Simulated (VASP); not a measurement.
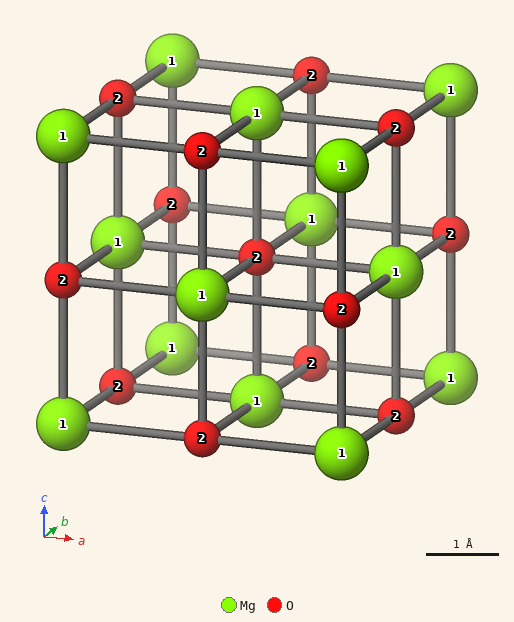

Figure 1. The input geometry (ball-and-stick view of the cell 4 times as large as that of the calculation, set on its symmetry axes, seen slightly off an axis; atoms are numbered from 1 in the order of the input).

**Dielectric calculation of MgO**

- system: MgO (Fm-3m, 2 atoms in the cell)
- method: Kohn-Sham DFT of a periodic cell, PBE, VASP PAW PBE potentials, recommended, no spin polarisation (VASP 6.6.1)

The structure derives from an entry of the Crystallography Open Database.

INCAR
```
PREC     = Accurate       # precision mode
ENCUT    = 520            # plane-wave cutoff, eV
EDIFF    = 1E-8           # SCF threshold, eV
ISMEAR   = 0              # smearing method
SIGMA    = 0.03           # smearing width, eV
LREAL    = F              # projectors in reciprocal space
LASPH    = T              # aspherical terms in the spheres
NELM     = 80             # most SCF steps
ALGO     = Fast           # electronic algorithm
ISIF     = 2              # what is computed and relaxed
LWAVE    = F              # write WAVECAR
LCHARG   = F              # write CHGCAR
GGA      = PE             # functional
LEPSILON = T              # dielectric tensor by DFPT
```

KPOINTS
```
regular mesh
0
Gamma
  12 12 12
```

POSCAR
```
MgO                                     
1.0
    0.0000000000      2.1039232588      2.1039232588
    2.1039232588      0.0000000000      2.1039232588
    2.1039232588      2.1039232588      0.0000000000
  Mg              O             
     1     1
Direct
     0.0000000000000000    0.0000000000000000    0.0000000000000000
     0.5000000000000000    0.5000000000000000    0.5000000000000000
```

Hardware: 1 thread of Intel Xeon (Granite Rapids), 64 GiB of memory available, shared host.

Launched with:
```bash
cat potpaw_PBE.64/Mg/POTCAR potpaw_PBE.64/O/POTCAR > POTCAR
mpirun -np 1 vasp_std > vasp.out
```

OSZICAR
```
N       E                     dE             d eps       ncg     rms          rms(c)
DAV:   1     0.119552982309E+02    0.11955E+02   -0.49111E+03  1360   0.890E+02
DAV:   2    -0.131528787555E+02   -0.25108E+02   -0.24277E+02  1392   0.138E+02
DAV:   3    -0.134645050721E+02   -0.31163E+00   -0.31163E+00  1504   0.170E+01
DAV:   4    -0.134649340877E+02   -0.42902E-03   -0.42902E-03  1584   0.592E-01
DAV:   5    -0.134649342682E+02   -0.18045E-06   -0.18045E-06  1528   0.864E-03    0.722E+00
RMM:   6    -0.119130690205E+02    0.15519E+01   -0.36378E+00  1161   0.164E+01    0.208E+00
RMM:   7    -0.119106832749E+02    0.23857E-02   -0.96309E-02  1292   0.286E+00    0.141E+00
RMM:   8    -0.119073274235E+02    0.33559E-02   -0.35490E-02  1156   0.278E+00    0.387E-01
RMM:   9    -0.119044862113E+02    0.28412E-02   -0.23325E-03  1344   0.484E-01    0.207E-01
RMM:  10    -0.119039382589E+02    0.54795E-03   -0.23199E-03  1391   0.427E-01    0.340E-02
[... 59 further cycles ...]
RMM:   9    -0.120854595432E+00   -0.44879E-06   -0.23544E-10  3827   0.162E-04    0.639E-06
 Linear response to external field, progress :
  Direction:   3
       N       E                     dE             d eps       ncg     rms          rms(c)
RMM:   1    -0.112408384214E+00   -0.11241E+00   -0.33277E-01  5316   0.203E+00
RMM:   2    -0.112752833832E+00   -0.34445E-03   -0.10335E-03  4108   0.258E-01    0.525E-01
RMM:   3    -0.112028268838E+00    0.72456E-03   -0.10990E-03  4093   0.331E-01    0.320E-01
RMM:   4    -0.119876832229E+00   -0.78486E-02   -0.21079E-03  4051   0.486E-01    0.330E-02
RMM:   5    -0.120723323428E+00   -0.84649E-03   -0.35988E-05  4261   0.663E-02    0.630E-03
RMM:   6    -0.120803858821E+00   -0.80535E-04   -0.47770E-07  4450   0.735E-03    0.262E-03
RMM:   7    -0.120853188395E+00   -0.49330E-04   -0.15614E-07  4387   0.433E-03    0.151E-04
RMM:   8    -0.120854147893E+00   -0.95950E-06   -0.94657E-10  4151   0.309E-04    0.741E-05
RMM:   9    -0.120854597533E+00   -0.44964E-06   -0.22141E-10  3832   0.162E-04    0.639E-06
```

Parts of OUTCAR
```
PREC = Accurate
   ENCUT = 520
   EDIFF = 1E-8
   ISMEAR = 0
   LREAL = F
   LASPH = T
   NELM = 80
   ISIF = 2
   GGA = PE
   LEPSILON = T

 ion  position               nearest neighbor table
   1  0.000  0.000  0.000-   2 2.10   2 2.10   2 2.10   2 2.10   2 2.10   2 2.10
   2  0.500  0.500  0.500-   1 2.10   1 2.10   1 2.10   1 2.10   1 2.10   1 2.10

  LATTYP: Found a face centered cubic cell.
 ALAT       =     4.2078465176

  Lattice vectors:

 A1 = (   0.0000000000,   2.1039232588,   2.1039232588)
 A2 = (   2.1039232588,   0.0000000000,   2.1039232588)
 A3 = (   2.1039232588,   2.1039232588,   0.0000000000)

Analysis of symmetry for initial positions (statically):
=====================================================================
 Subroutine PRICEL returns:
 Original cell was already a primitive cell.

 Routine SETGRP: Setting up the symmetry group for a
 face centered cubic supercell.

 Subroutine GETGRP returns: Found 48 space group operations
 (whereof 48 operations were pure point group operations)
 out of a pool of 48 trial point group operations.

The static configuration has the point symmetry O_h .

Analysis of symmetry for dynamics (positions and initial velocities):
=====================================================================
 Subroutine PRICEL returns:
 Original cell was already a primitive cell.

 Routine SETGRP: Setting up the symmetry group for a
 face centered cubic supercell.

 Subroutine GETGRP returns: Found 48 space group operations
 (whereof 48 operations were pure point group operations)
 out of a pool of 48 trial point group operations.

The dynamic configuration has the point symmetry O_h .

 Subroutine INISYM returns: Found 48 space group operations
 (whereof 48 operations are pure point group operations),
 and found     1 'primitive' translations

----------------------------------------------------------------------------------------

                                     Primitive cell

  volume of cell :      18.6260

  direct lattice vectors                    reciprocal lattice vectors
     0.000000000  2.103923259  2.103923259    -0.237651254  0.237651254  0.237651254
     2.103923259  0.000000000  2.103923259     0.237651254 -0.237651254  0.237651254
     2.103923259  2.103923259  0.000000000     0.237651254  0.237651254 -0.237651254

  length of vectors
     2.975396807  2.975396807  2.975396807     0.411624046  0.411624046  0.411624046

  position of ions in fractional coordinates (direct lattice)
     0.000000000  0.000000000  0.000000000
     0.500000000  0.500000000  0.500000000

  ion indices of the primitive-cell ions
   primitive index   ion index
                 1           1
                 2           2

----------------------------------------------------------------------------------------

 KPOINTS: regular mesh

Automatic generation of k-mesh.
 Grid dimensions read from file:
 generate k-points for:   12   12   12

 Generating k-lattice:

  Cartesian coordinates                     Fractional coordinates (reciprocal lattice)
    -0.019804271  0.019804271  0.019804271     0.083333333  0.000000000  0.000000000
     0.019804271 -0.019804271  0.019804271     0.000000000  0.083333333  0.000000000
     0.019804271  0.019804271 -0.019804271     0.000000000  0.000000000  0.083333333

  Length of vectors
     0.034302004  0.034302004  0.034302004

  Shift w.r.t. Gamma in fractional coordinates (k-lattice)
     0.000000000  0.000000000  0.000000000

 Subroutine IBZKPT returns following result:
 ===========================================

 Found     72 irreducible k-points:

 Following reciprocal coordinates:
            Coordinates               Weight
  0.000000  0.000000  0.000000      1.000000
  0.083333  0.000000  0.000000      8.000000
  0.166667  0.000000  0.000000      8.000000
  0.250000  0.000000  0.000000      8.000000
  0.333333  0.000000  0.000000      8.000000
  0.416667  0.000000  0.000000      8.000000
  0.500000  0.000000  0.000000      4.000000
  0.083333  0.083333  0.000000      6.000000
  0.166667  0.083333  0.000000     24.000000
  0.250000  0.083333  0.000000     24.000000
  0.333333  0.083333  0.000000     24.000000
  0.416667  0.083333  0.000000     24.000000
  0.500000  0.083333  0.000000     24.000000
 -0.416667  0.083333  0.000000     24.000000
 -0.333333  0.083333  0.000000     24.000000
 -0.250000  0.083333  0.000000     24.000000
 -0.166667  0.083333  0.000000     24.000000
 -0.083333  0.083333  0.000000     12.000000
  0.166667  0.166667  0.000000      6.000000
  0.250000  0.166667  0.000000     24.000000
  0.333333  0.166667  0.000000     24.000000
  0.416667  0.166667  0.000000     24.000000
  0.500000  0.166667  0.000000     24.000000
 -0.416667  0.166667  0.000000     24.000000
 [... further k-points ...]
   k-points           NKPTS =     72   k-points in BZ     NKDIM =     72   number of bands    NBANDS=      8
   number of dos      NEDOS =    301   number of ions     NIONS =      2
   total plane-waves  NPLWV =  13824
   dimension x,y,z NGX =    24 NGY =   24 NGZ =   24
   dimension x,y,z NGXF=    48 NGYF=   48 NGZF=   48
   ions per type =               1   1
   NGX,Y,Z   is equivalent  to a cutoff of  13.41, 13.41, 13.41 a.u.
   NGXF,Y,Z  is equivalent  to a cutoff of  26.82, 26.82, 26.82 a.u.
 SYSTEM =  unknown system
   PREC   = accura    normal or accurate (medium, high low for compatibility)
   ISTART =      0    job   : 0-new  1-cont  2-samecut
   ICHARG =      2    charge: 1-file 2-atom 10-const
   ISPIN  =      1    spin polarized calculation?
   LNONCOLLINEAR =      F non collinear calculations
   LSORBIT =      F    spin-orbit coupling
   LASPH  =      T    aspherical Exc in radial PAW
   ENCUT  =  520.0 eV  38.22 Ry    6.18 a.u.   5.53  5.53  5.53*2*pi/ulx,y,z
   NELM   =     80;   NELMIN=  2; NELMDL= -5     # of ELM steps
   EDIFF  = 0.1E-07   stopping-criterion for ELM
   LREAL  =      F    real-space projection
   EDIFFG = 0.1E-06   stopping-criterion for IOM
   NSW    =      0    number of steps for IOM
   IBRION =     -1    ionic relax: 0-MD 1-quasi-New 2-CG
   NFREE  =      0    steps in history (QN), initial steepest desc. (CG)
   ISIF   =      2    stress and relaxation
   ISYM   =      2    0-nonsym 1-usesym 2-fastsym
   POTIM  = 0.5000    time-step for ionic-motion
   TEBEG  =    0.0;   TEEND  =   0.0 temperature during run
   PSTRESS=    0.0 pullay stress
   NELECT =       8.0000    total number of electrons
   NUPDOWN=      -1.0000    fix difference up-down
   EMIN   =  10.00;   EMAX   =-10.00  energy-range for DOS
   EFERMI =   0.00;   METHOD = LEGACY
   ISMEAR =     0;   SIGMA  =   0.03  broadening in eV -4-tet -1-fermi 0-gaus
   EFERMI_NEDOS =   21; number of points for ismear=-14 and -15
   IALGO  =     68    algorithm
   IMIX   =      4    mixing-type and parameters
     AMIX     =   0.40;   BMIX     =  1.00
     AMIX_MAG =   1.60;   BMIX_MAG =  1.00
  volume/ion in A,a.u.               =       9.31        62.85
  Fermi-wavevector in a.u.,A,eV,Ry     =   1.235184  2.334159 20.758125  1.525679
  Thomas-Fermi vector in A             =   2.369844
   LORBIT       =      0    0 simple, 1 ext, 2 COOP (PROOUT), +10 PAW based schemes
   GGA     = PE    functional components
   LHFCALC =     F    Hartree Fock is set to
   AEXX    =    0.0000 exact exchange contribution
   IVDW    =     0    specifies the selected vdW correction
   LEPSILON=     T    determine dielectric tensor
   LRPA    =     F    only Hartree local field effects (RPA)
 non-spin polarized calculation
 RMM-DIIS sequential band-by-band and
 Gauss-broadening in eV      SIGMA  =   0.03
  energy-cutoff  :      520.00
  volume of cell :       18.63
 maximum number of plane-waves:       531
 NGX is ok and might be reduce to    24
   NGX = 11   NGY = 11   NGZ = 11

--------------------------------------- Ionic step        1  -------------------------------------------

 number of electron       8.0000005 magnetization

 E-fermi :   3.4310     XC(G=0): -11.0929     alpha+bet :-13.2003

 val. band max:        3.2094786905   @ k =   0.0000   0.0000   0.0000
 cond. band min:       7.9652653485   @ k =   0.0000   0.0000   0.0000
 fundamental gap:      4.7557866580
 Fermi energy:         3.4310012137

 k-point     1 :       0.0000    0.0000    0.0000
  band No.  band energies     occupation
      1     -14.0694      2.00000
      2       3.2095      2.00000
      3       3.2095      2.00000
      4       3.2095      2.00000
      5       7.9653      0.00000
      6      19.0263      0.00000
      7      19.0263      0.00000
      8      19.0263      0.00000

 k-point     2 :       0.0833    0.0000    0.0000
  band No.  band energies     occupation
      1     -13.9952      2.00000
      2       2.7382      2.00000
      3       3.1617      2.00000
      4       3.1617      2.00000
      5       8.4208      0.00000
      6      18.0668      0.00000
      7      19.1976      0.00000
      8      19.1976      0.00000

 k-point     3 :       0.1667    0.0000    0.0000
  band No.  band energies     occupation
      1     -13.7849      2.00000
      2       1.6979      2.00000
      3       3.0343      2.00000
      4       3.0343      2.00000
      5       9.3879      0.00000
      6      16.6956      0.00000
      7      19.6019      0.00000
      8      19.6019      0.00000

 k-point     4 :       0.2500    0.0000    0.0000
  band No.  band energies     occupation
      1     -13.4787      2.00000
      2       0.5451      2.00000
      3       2.8671      2.00000
      4       2.8671      2.00000
      5      10.3252      0.00000
      6      15.8044      0.00000
      7      19.8874      0.00000
      8      19.8874      0.00000

 k-point     5 :       0.3333    0.0000    0.0000
  band No.  band energies     occupation
      1     -13.1451      2.00000
      2      -0.4691      2.00000
      3       2.7070      2.00000
      4       2.7070      2.00000
      5      10.9006      0.00000
      6      15.5569      0.00000
      7      19.8153      0.00000
      8      19.8153      0.00000

 [... the levels of 18 k-points are left out ...]

 k-point    24 :      -0.4167    0.1667    0.0000
  band No.  band energies     occupation
      1     -12.6910      2.00000
      2      -1.0155      2.00000
      3       1.6263      2.00000
      4       2.4243      2.00000
      5      12.2815      0.00000
      6      15.5989      0.00000
      7      17.4335      0.00000
      8      20.1875      0.00000

 [... further k-points ...]

  FORCE on cell =-STRESS in cart. coord.  units (eV):
  Direction    XX          YY          ZZ          XY          YZ          ZX
  --------------------------------------------------------------------------------------
  -------------------------------------------------------------------------------------
  Total        0.5196673      0.5196673      0.5196673     -0.0000000     -0.0000000      0.0000000
  in kB       44.7009005     44.7009005     44.7009005     -0.0000000     -0.0000000      0.0000000
  external PRESSURE =      44.7009005 kB  Pullay stress =       0.0000000 kB

 VOLUME and BASIS-vectors are now :
 -----------------------------------------------------------------------------
  energy-cutoff  :      520.00
  volume of cell :       18.63
      direct lattice vectors                 reciprocal lattice vectors
     0.000000000  2.103923259  2.103923259    -0.237651254  0.237651254  0.237651254
     2.103923259  0.000000000  2.103923259     0.237651254 -0.237651254  0.237651254
     2.103923259  2.103923259  0.000000000     0.237651254  0.237651254 -0.237651254

 POSITION                                       TOTAL-FORCE (eV/Angst)
 -----------------------------------------------------------------------------------
      0.00000      0.00000      0.00000         0.000000      0.000000      0.000000
      2.10392      2.10392      2.10392        -0.000000     -0.000000     -0.000000
 -----------------------------------------------------------------------------------
    total drift:                               -0.000000     -0.000000      0.000000

  FREE ENERGIE OF THE ION-ELECTRON SYSTEM (eV)
  ---------------------------------------------------
  free  energy   TOTEN  =       -11.9040068948 eV

  energy  without entropy=      -11.9040068948  energy(sigma->0) =      -11.90400689

 HEAD OF MICROSCOPIC STATIC DIELECTRIC TENSOR (INDEPENDENT PARTICLE, excluding Hartree and local field effects)
 ------------------------------------------------------
           3.190906     0.000000     0.000000
          -0.000000     3.190906    -0.000000
           0.000000     0.000000     3.190906
 ------------------------------------------------------

 Free energy of the ion-electron system (eV)
  ---------------------------------------------------
  ---------------------------------------------------
  free energy    TOTEN  =        -0.12085459 eV

  energy without entropy =       -0.12085459

------------------------ aborting loop because EDIFF is reached ----------------------------------------

--------------------------------------- Ionic step        2  -------------------------------------------

------------------------ aborting loop because EDIFF is reached ----------------------------------------

--------------------------------------- Ionic step        3  -------------------------------------------

 Free energy of the ion-electron system (eV)
  ---------------------------------------------------
  ---------------------------------------------------
  free energy    TOTEN  =        -0.12085460 eV

  energy without entropy =       -0.12085460

------------------------ aborting loop because EDIFF is reached ----------------------------------------

 PIEZOELECTRIC TENSOR FIELD DIRECTION 3  (e Angst)
 -----------------------------------------------------------------------------
    -0.00017  0.00000  0.00000           ( -0.00001  0.00000  0.00000)
     0.00000 -0.00017  0.00000           (  0.00000 -0.00001  0.00000)
     0.00000 -0.00000 -0.00015           (  0.00000  0.00000 -0.00001)

 PIEZOELECTRIC TENSOR FIELD DIRECTION 3  (C/m^2)
 -----------------------------------------------------------------------------
    -0.00014  0.00000  0.00000
     0.00000 -0.00014  0.00000
     0.00000 -0.00000 -0.00013

 MACROSCOPIC STATIC DIELECTRIC TENSOR (including local field effects in DFT)
 ------------------------------------------------------
           3.128038    -0.000000    -0.000000
          -0.000000     3.128038    -0.000000
           0.000000     0.000000     3.128038
 ------------------------------------------------------

 PIEZOELECTRIC TENSOR (including local field effects)  for field in x, y, z        (e  Angst)
          XX          YY          ZZ          XY          YZ          ZX
  --------------------------------------------------------------------------------
  x     0.00000     0.00000     0.00000     0.00000     0.00000     0.00000
  y     0.00000     0.00000     0.00000     0.00000     0.00000     0.00000
  z     0.00000     0.00000     0.00000     0.00000     0.00000     0.00000

 PIEZOELECTRIC TENSOR (including local field effects)  for field in x, y, z        (C/m^2)
          XX          YY          ZZ          XY          YZ          ZX
  --------------------------------------------------------------------------------
  x     0.00000     0.00000     0.00000     0.00000     0.00000     0.00000
  y     0.00000     0.00000     0.00000     0.00000     0.00000     0.00000
  z     0.00000     0.00000     0.00000     0.00000     0.00000     0.00000

 BORN EFFECTIVE CHARGES (including local field effects) (in |e|, cummulative output)
 ---------------------------------------------------------------------------------
 ion    1
    1     1.96787    -0.00000    -0.00000
    2     0.00000     1.96787    -0.00000
    3    -0.00000     0.00000     1.96787
 ion    2
    1    -1.96787     0.00000     0.00000
    2    -0.00000    -1.96787     0.00000
    3     0.00000    -0.00000    -1.96787
```

CONTCAR
```
MgO
   1.00000000000000
     0.0000000000000000    2.1039232588000001    2.1039232588000001
     2.1039232588000001    0.0000000000000000    2.1039232588000001
     2.1039232588000001    2.1039232588000001    0.0000000000000000
  Mg              O
     1     1
Direct
     0.0000000000000000    0.0000000000000000    0.0000000000000000
     0.5000000000000000    0.5000000000000000    0.5000000000000000

  0.00000000E+00  0.00000000E+00  0.00000000E+00
  0.00000000E+00  0.00000000E+00  0.00000000E+00
```

Results in brief

```json
{"quantity": "outcome", "value": "converged"}
{"quantity": "space group (tolerance 0.01 Å)", "value": "Fm-3m (225)"}
{"quantity": "electrons treated", "value": "8"}
{"quantity": "Fermi energy of the self-consistent step", "value": "3.431 eV"}
{"quantity": "gap on the k-point mesh", "value": "4.76 eV"}
{"quantity": "ε∞ (xx, yy, zz)", "value": "3.13, 3.13, 3.13"}
{"quantity": "wall time", "value": "40 s"}
{"quantity": "peak memory", "value": "0.2 GiB"}
```
